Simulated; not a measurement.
## Run report: C₂LiO (charge −1), single-point calculation

The run: single-point calculation of C₂LiO, charge −1. Method and program: RKS r2SCAN-D4/def2-TZVPPD.

The geometry comes from this level: PBE0-D4/def2-TZVPD.

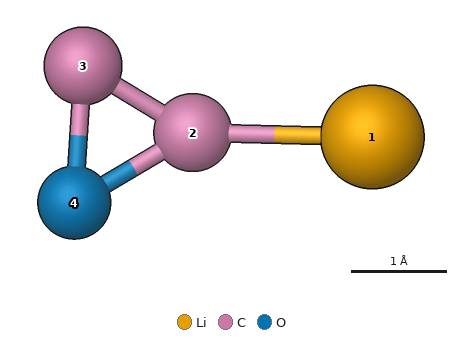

The structure as given in the input (ball-and-stick view, seen on its broad side; atoms are numbered from 1 in the order of the input). Sticks mark near contacts.

## Key numbers

- outcome: converged
- total energy: −4320.1553 eV
- mean-field energy: −4320.1403 eV
- dispersion energy: −0.0150 eV
- SCF solution under orbital rotations: stable
- hardware: 2 threads of Arm Neoverse V2, 23 GiB of memory available, shared host
- wall time: 5.5 s (CPU time 10 s)
- peak memory: 0.2 GiB

## Input file
```yaml
crystal:
  periodic: [false, false, false]
  atoms:
    - {symbol: Li, position_ang: [-2.148298, 1.041151, -0.617368]}
    - {symbol: C, position_ang: [-0.640281, -0.109067, -0.257521]}
    - {symbol: C, position_ang: [0.658004, -0.142400, 0.157220]}
    - {symbol: O, position_ang: [0.281258, -1.050142, -0.896809]}
basis:
  gaussian: {orbitals: "def2-TZVPPD.json"}
total_charge: -1
hamiltonian: {xc: r2scan, dispersion: d4}
```

Launch command:
```bash
dft run in.yaml --threads 2 --pin off --events-out ev --progress --plain --max-ram 4352MiB
```

## Log
```
Functional definition: r2SCAN
  name "r2SCAN"
  cite "Furness, Kaplan, Ning, Perdew & Sun, J. Phys. Chem. Lett. 11, 8208 (2020) doi:10.1021/acs.jpclett.0c02405"
  cite "Furness, Kaplan, Ning, Perdew & Sun, J. Phys. Chem. Lett. 11, 9248 (2020) doi:10.1021/acs.jpclett.0c03077"
  parent r2scan
  parameter k0 = 0.174
  parameter k1 = 0.065
  parameter a1 = 4.9479
  exchange = r2scan_x(k0 = k0, k1 = k1, a1 = a1)
  correlation = r2scan_c
688 factors; their error is unknown
mean field evaluation 1: about -4301.7746 eV, gradient 7.9e1 eV
mean field evaluation 2: about -4248.5409 eV, gradient 1.9e2 eV
mean field evaluation 4: about -4318.4286 eV, gradient 2.5e1 eV
mean field evaluation 8: about -4320.1097 eV, gradient 2.0e0 eV
mean field evaluation 16: about -4320.1400 eV, gradient 3.9e-1 eV
mean field -4320.14032238 eV, -158.7622285511 hartree, gradient 3.1e-5 eV, S^2 0.000000; 1 other end points of the search recorded, 0 dependent functions left out
reference -4320.14034206 eV, -158.7622292743 hartree; 12, 12 occupied and 124, 124 virtual orbitals, 688 factors
Total energy: -4320.15530494 eV, -158.7627791500 hartree
```
